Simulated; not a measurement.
## Run report: BaTiO$_{3}$, geometry relaxation (part 1 of 2)

The run: geometry relaxation of BaTiO$_{3}$ (R3m, 5 atoms in the cell). Method and program: DFT PBE, scalar-relativistic, plane waves, PAW, no spin polarisation.

The structure derives from an entry of the Crystallography Open Database.

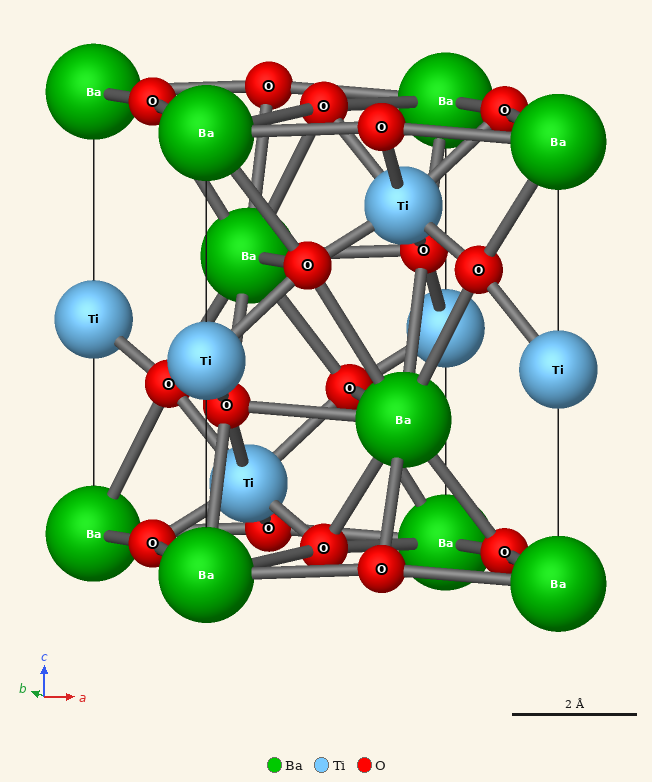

*The starting structure (ball-and-stick view of the cell 3 times as large as that of the calculation, set on its symmetry axes, seen slightly off an axis).*

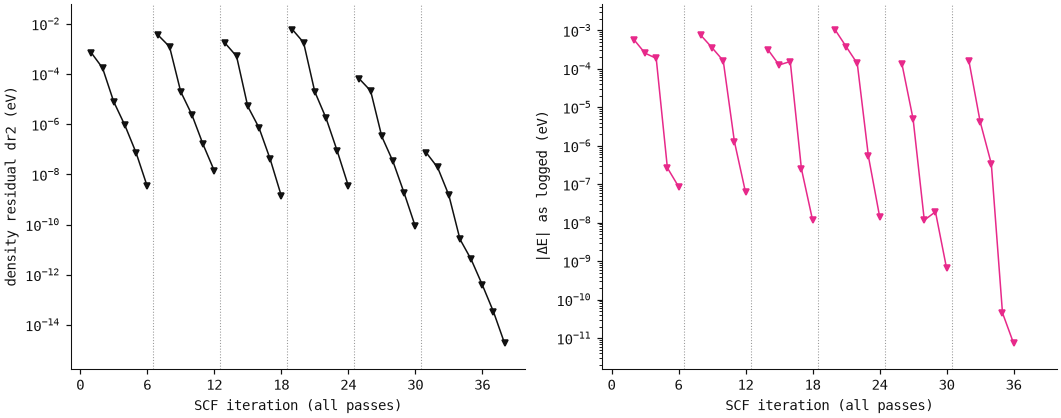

*Convergence of the self-consistent field: density residual dr2 and size of the energy change against the SCF iteration. The dotted lines part the SCF passes of the relaxation: geometry steps, rejected trials and re-solves on a re-selected basis.*

The 6 passes take 6 to 8 iterations each, 38 in all.

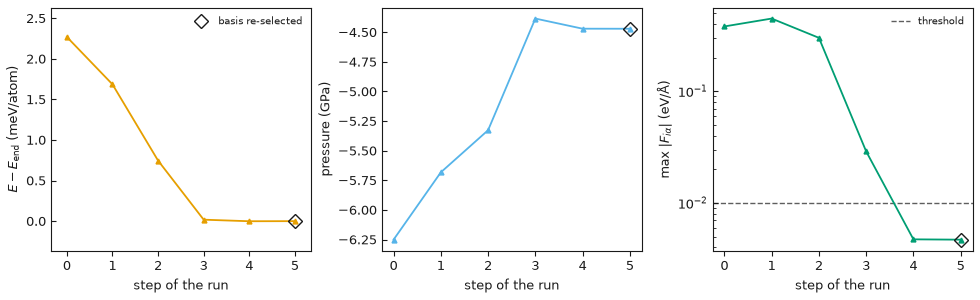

*Progress of the relaxation, step by step (the first geometry is step 0 here and step 1 in the log).*

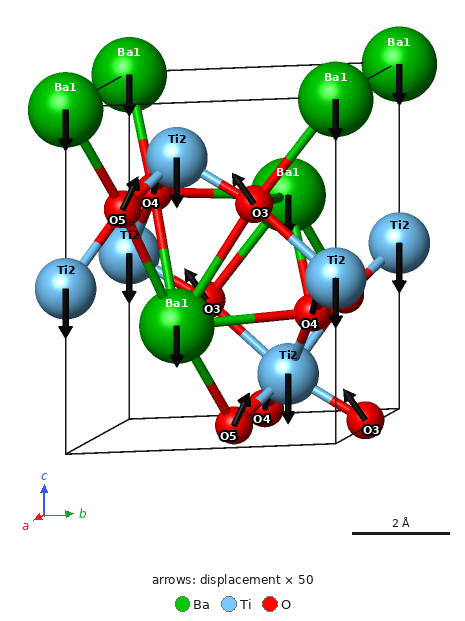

*The starting structure with the displacements (without the part carried along by the change of the cell) as black arrows, magnified 50 times (ball-and-stick view of the cell 3 times as large as that of the calculation, set on its symmetry axes, seen slightly off an axis).*

Ti2 moves most relative to the cell: 0.021 Å. By element the largest moves are Ti 0.021 Å, Ba 0.018 Å, O 0.016 Å. The drawn cell changes at constant volume: a = b 5.832 → 5.824 Å (−0.1 %), c 7.225 → 7.244 Å (+0.3 %). Among the contacts that change: Ti2–O3 2.283 → 2.313 Å, Ba1–O3 3.060 → 3.086 Å. The space group stays R3m (No. 160). After 4 geometry steps the energy has fallen by 2.3 meV per atom. Largest force component: 0.38 eV/Å at the start, 0.0047 eV/Å at the end. The pressure goes from −6.25 to −4.47 GPa. A last SCF at the same geometry on a re-selected plane-wave basis shifts the energy by +0.0 meV per atom. (Atoms are counted from 1 in the order of the input.)

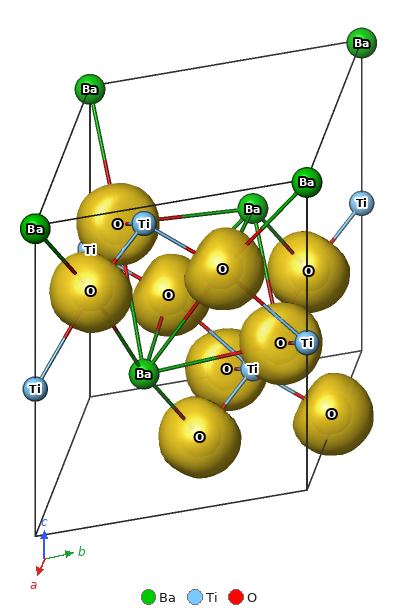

*Isosurface of the electron localisation function at 0.75 (yellow), seen at an oblique angle. Core shells and regions of very low density are left out. Sticks mark near contacts. The outline is the cell set on symmetry axes.*

Values along the shortest contacts: Ti–O (1.85 Å): the ELF is about 0.25 at the midpoint. Core electrons are frozen (PAW), so the fields are smoothed inside the atomic spheres.

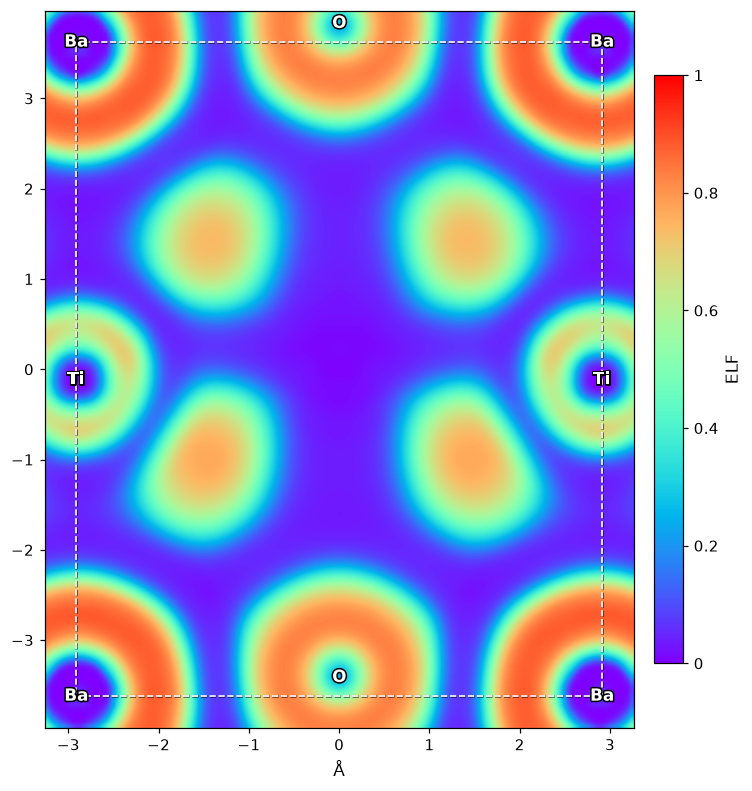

*Electron localisation function on the (100) plane of the conventional cell.*

Atoms in the plane: Ba, Ti and O. The strong features right at Ba and Ti lie inside the PAW spheres (semicore, d or f shells) and say nothing about bonding.

These pictures come from the run below.

Input:
```yaml
crystal:
  lattice:
    - [2.9159260668, 1.6835106996, 2.4083304766]
    - [-2.9159260668, 1.6835106996, 2.4083304766]
    - [0.0, -3.3670213992, 2.4083304766]
  atoms:
    - { symbol: Ba, position: [-0.0077772797, -0.0077772797, -0.0077772797] }
    - { symbol: Ti, position: [0.4770119885, 0.4770119885, 0.4770119885] }
    - { symbol: O, position: [0.5121473582, 0.5121473582, 0.0256705749] }
    - { symbol: O, position: [0.0256705749, 0.5121473582, 0.5121473582] }
    - { symbol: O, position: [0.5121473582, 0.0256705749, 0.5121473582] }
basis:
  ecutwfc: 420
kpoints:
  mp_grid: { grid: [9, 9, 9] }
hamiltonian:
  xc: pbe
scf:
  occupations: { method: gaussian, width: 0.02 }
output:
  forces: true
  stress: true
  eigenvalues: true
  write_density: true
  write_potential: true
  elf: true
  volumetric_format: npy
relax:
  adjacent_minimum: "off"
  f_tol: 0.01
  max_steps: 30
  cell: { stress_tol: 0.1, fix: [volume] }
```

Command:
```bash
dft run input.yaml --threads 2 --pin off --max-ram 5120MiB --backend cpu --events-out ev --progress --plain --runs-dir out
```

Output:
```
Engine: dft, aarch64-unknown-linux-gnu
Pseudopotentials: kind: paw
Pseudopotential: Ba, paw, valence charge 10, recommended cutoff 420 eV (normal), Ba.paw
Pseudopotential: Ti, paw, valence charge 12, recommended cutoff 420 eV (normal), Ti.paw
Pseudopotential: O, paw, valence charge 6, recommended cutoff 420 eV (normal), O.paw
Functional definition: PBE
  parameter kappa = 0.804
  parameter beta = 0.06672455060314922
  exchange = pbe_x(kappa = kappa, mu = beta*pi^2/3)
  correlation = pbe_c(beta = beta)
Crystal: 5 atoms, lattice volume = 70.935 Å³
Basis set: ecut = 420 eV, 1359 PW (Γ), exchange–correlation on 60×60×60 points (8 copies of the dense FFT grid, shifted against one another)
Bands: 25, of which v1, the nominal top of the filled ones, is band 20 counted from 1 (19 counted from 0)
Symmetry: 6 space group operations
Space group: R3m (ITA 160), of the structure as read, at distance tolerance 4.1e-5 Å
k-points: 85 of 729 (time reversal used)
Non-local potential: Ba, projectors of the file, l = 0: 3, l = 1: 2, l = 2: 2, l = 3: 2
Non-local potential: Ti, projectors of the file, l = 0: 3, l = 1: 2, l = 2: 3, l = 3: 1
Non-local potential: O, projectors of the file, l = 0: 2, l = 1: 2, l = 2: 1
PAW form: soft (Blöchl's): semilocal exchange-correlation on the pseudo side does not see the compensation charge
PAW one-centre angular grid: Ba, 194 points (default); XC on 64 Gauss nodes
PAW one-centre angular grid: Ti, 590 points (default); XC on 64 Gauss nodes
PAW one-centre angular grid: O, 110 points (default); XC on 64 Gauss nodes
Initial density: superposition of atomic densities (neutral atoms: chi_scale 0, normalization atom), corrected by the library's trained network
Initial wavefunctions: pseudopotential atomic-orbital guess
Functional: x = pbe(κ = 0.804, μ = 0.2195149727645171), c = pbe(β = 0.06672455060314922)
SCF iter   1: F=—  HF=-10159.559592 eV  |F-HF|=—  |Δ(HF+E_count)|=         —  Δρ=1.32e-3  dr2=6.99e-4  ethr=1.77e-3  ⟨swp⟩=6.4  Hψ=10764  notcnv=0
preconditioner: auto → Resta (q_TF=auto, 2.480 Å⁻¹)  ε∞=5.4  [insulator: Δε(μ)=2.704 eV  Ē_g=11.830 eV  σ=0.020 eV  W_gap=1.00  n_scr=18 (ndim 8)  ℏωp=24.9 eV  f_vac=0.000  D(μ)=0.00/eV (n_scr^D=0)  ε∞_Penn≈5.4]
SCF iter   2: F=—  HF=-10159.560171 eV  |F-HF|=—  |Δ(HF+E_count)|=   5.78e-4  Δρ=6.69e-4  dr2=1.75e-4  ethr=1.75e-6  ⟨swp⟩=2.0  Hψ=4687  notcnv=0  defer=19
SCF iter   3: F=—  HF=-10159.560426 eV  |F-HF|=—  |Δ(HF+E_count)|=   2.55e-4  Δρ=1.10e-4  dr2=7.93e-6  ethr=4.38e-7  ⟨swp⟩=2.6  Hψ=3586  notcnv=0  defer=24
SCF iter   4: F=—  HF=-10159.560614 eV  |F-HF|=—  |Δ(HF+E_count)|=   1.88e-4  Δρ=3.92e-5  dr2=9.08e-7  ethr=1.98e-8  ⟨swp⟩=2.0  Hψ=3740  notcnv=0  defer=23
iter 5 did not close the SCF: its close was put off for the readings that it lacked (scf_convergence_deferred on its scf_iter line)
SCF iter   5: F=-10159.560614 eV  HF=-10159.560614 eV  |F-HF|=6.92e-8  |Δ(HF+E_count)|=   2.67e-7  Δρ=1.28e-5  dr2=7.38e-8  ethr=2.27e-9  ⟨swp⟩=2.8  Hψ=3915  notcnv=0  defer=23
SCF iter   6: F=-10159.560614 eV  HF=-10159.560614 eV  |F-HF|=5.78e-10  |Δ(HF+E_count)|=   8.70e-8  Δρ=2.50e-6  dr2=3.37e-9  ethr=1.84e-10  ⟨swp⟩=10.7  Hψ=15960  notcnv=0
SCF 1 converged in 6 iterations: F = -10159.560614 eV  dr2 = 3.37e-9
  greatest PAW one-centre occupation: 0.999 electrons in one spin orbital (limit 2), on the Ti atom at site 1 (counted from 0), in its partial waves of l = 0
relax step   1: F+E_penalty+E_count = -10159.56061393 eV  Δ(F+E_penalty+E_count) = +0.000e0 eV  max|allowed force component| = 3.805e-1 eV/Å  Δτ_max = 0.0000 Å  P = -6.251 GPa  Ω = 70.935 Å³  fix = [volume]  reactions: volume -6.251 GPa  (6 SCF iters, dr2 threshold 1.00e-7 eV, accepted)
Initial density: handed on by an earlier stage of this run
Initial wavefunctions: those handed on with the density
iter 1 solved again at ethr=7.96e-6 eV; its pass at ethr=3.10e-3 eV (dr2=3.18e-3 eV) is discarded
SCF iter   1: F=—  HF=-10159.564465 eV  |F-HF|=—  |Δ(HF+E_count)|=         —  Δρ=1.81e-3  dr2=3.46e-3  ethr=7.96e-6  ⟨swp⟩=2.0  Hψ=9900  notcnv=0
preconditioner: auto → Resta (q_TF=auto, 2.480 Å⁻¹)  ε∞=5.4  [insulator: Δε(μ)=2.734 eV  Ē_g=11.867 eV  σ=0.020 eV  W_gap=1.00  n_scr=18 (ndim 8)  ℏωp=24.9 eV  f_vac=0.000  D(μ)=0.00/eV (n_scr^D=0)  ε∞_Penn≈5.4]
SCF iter   2: F=—  HF=-10159.563722 eV  |F-HF|=—  |Δ(HF+E_count)|=   7.43e-4  Δρ=1.03e-3  dr2=1.23e-3  ethr=7.96e-6  ⟨swp⟩=1.5  Hψ=2179  notcnv=0
SCF iter   3: F=—  HF=-10159.563369 eV  |F-HF|=—  |Δ(HF+E_count)|=   3.54e-4  Δρ=1.70e-4  dr2=1.98e-5  ethr=3.09e-6  ⟨swp⟩=2.1  Hψ=3123  notcnv=0
SCF iter   4: F=—  HF=-10159.563532 eV  |F-HF|=—  |Δ(HF+E_count)|=   1.63e-4  Δρ=6.31e-5  dr2=2.38e-6  ethr=4.95e-8  ⟨swp⟩=2.3  Hψ=3791  notcnv=0
iter 5 did not close the SCF: its close was put off for the readings that it lacked (scf_convergence_deferred on its scf_iter line)
SCF iter   5: F=-10159.563533 eV  HF=-10159.563533 eV  |F-HF|=4.07e-9  |Δ(HF+E_count)|=   1.29e-6  Δρ=1.59e-5  dr2=1.57e-7  ethr=5.95e-9  ⟨swp⟩=2.0  Hψ=3260  notcnv=0
SCF iter   6: F=-10159.563533 eV  HF=-10159.563533 eV  |F-HF|=6.89e-9  |Δ(HF+E_count)|=   6.12e-8  Δρ=5.34e-6  dr2=1.41e-8  ethr=3.93e-10  ⟨swp⟩=7.0  Hψ=14710  notcnv=0
SCF 2 converged in 6 iterations: F = -10159.563533 eV  dr2 = 1.41e-8
relax step   2: F+E_penalty+E_count = -10159.56353309 eV  Δ(F+E_penalty+E_count) = -2.919e-3 eV  max|allowed force component| = 4.476e-1 eV/Å  Δτ_max = 0.0282 Å  P = -5.683 GPa  Ω = 70.935 Å³  energy of the carried Pulay correction = +9.657e-15 eV  fix = [volume]  reactions: volume -5.683 GPa  (6 SCF iters, dr2 threshold 5.00e-7 eV, accepted)
iter 1 solved again at ethr=3.94e-6 eV; its pass at ethr=3.10e-3 eV (dr2=1.58e-3 eV) is discarded
SCF iter   1: F=—  HF=-10159.568519 eV  |F-HF|=—  |Δ(HF+E_count)|=         —  Δρ=1.33e-3  dr2=1.65e-3  ethr=3.94e-6  ⟨swp⟩=1.5  Hψ=9179  notcnv=0
preconditioner: auto → Resta (q_TF=auto, 2.480 Å⁻¹)  ε∞=5.4  [insulator: Δε(μ)=2.789 eV  Ē_g=11.901 eV  σ=0.020 eV  W_gap=1.00  n_scr=18 (ndim 8)  ℏωp=24.9 eV  f_vac=0.000  D(μ)=0.00/eV (n_scr^D=0)  ε∞_Penn≈5.4]
SCF iter   2: F=—  HF=-10159.568203 eV  |F-HF|=—  |Δ(HF+E_count)|=   3.16e-4  Δρ=7.01e-4  dr2=5.11e-4  ethr=3.94e-6  ⟨swp⟩=2.0  Hψ=2550  notcnv=0
SCF iter   3: F=—  HF=-10159.568076 eV  |F-HF|=—  |Δ(HF+E_count)|=   1.26e-4  Δρ=8.98e-5  dr2=5.17e-6  ethr=1.28e-6  ⟨swp⟩=2.2  Hψ=2982  notcnv=0
SCF iter   4: F=—  HF=-10159.568231 eV  |F-HF|=—  |Δ(HF+E_count)|=   1.55e-4  Δρ=3.58e-5  dr2=7.37e-7  ethr=1.29e-8  ⟨swp⟩=2.0  Hψ=3825  notcnv=0
iter 5 did not close the SCF: its close was put off for the readings that it lacked (scf_convergence_deferred on its scf_iter line)
SCF iter   5: F=-10159.568231 eV  HF=-10159.568231 eV  |F-HF|=3.27e-11  |Δ(HF+E_count)|=   2.52e-7  Δρ=5.94e-6  dr2=4.16e-8  ethr=1.84e-9  ⟨swp⟩=2.7  Hψ=3950  notcnv=0
SCF iter   6: F=-10159.568231 eV  HF=-10159.568231 eV  |F-HF|=1.07e-9  |Δ(HF+E_count)|=   1.17e-8  Δρ=1.47e-6  dr2=1.42e-9  ethr=1.04e-10  ⟨swp⟩=6.4  Hψ=13100  notcnv=0
SCF 3 converged in 6 iterations: F = -10159.568231 eV  dr2 = 1.42e-9
relax step   3: F+E_penalty+E_count = -10159.56823149 eV  Δ(F+E_penalty+E_count) = -4.698e-3 eV  max|allowed force component| = 3.009e-1 eV/Å  Δτ_max = 0.0096 Å  P = -5.327 GPa  Ω = 70.935 Å³  energy of the carried Pulay correction = +2.072e-14 eV  fix = [volume]  reactions: volume -5.327 GPa  (6 SCF iters, dr2 threshold 5.00e-7 eV, accepted)
iter 1 solved again at ethr=1.43e-5 eV; its pass at ethr=3.10e-3 eV (dr2=5.71e-3 eV) is discarded
```

Cost: the PBE fixed-volume relaxation behind this (5 atoms in its input) took 57 s on 2 threads of Arm Neoverse V1, with a peak memory of 0.44 GiB. The host was shared, so the time is rough. The program was a development build.
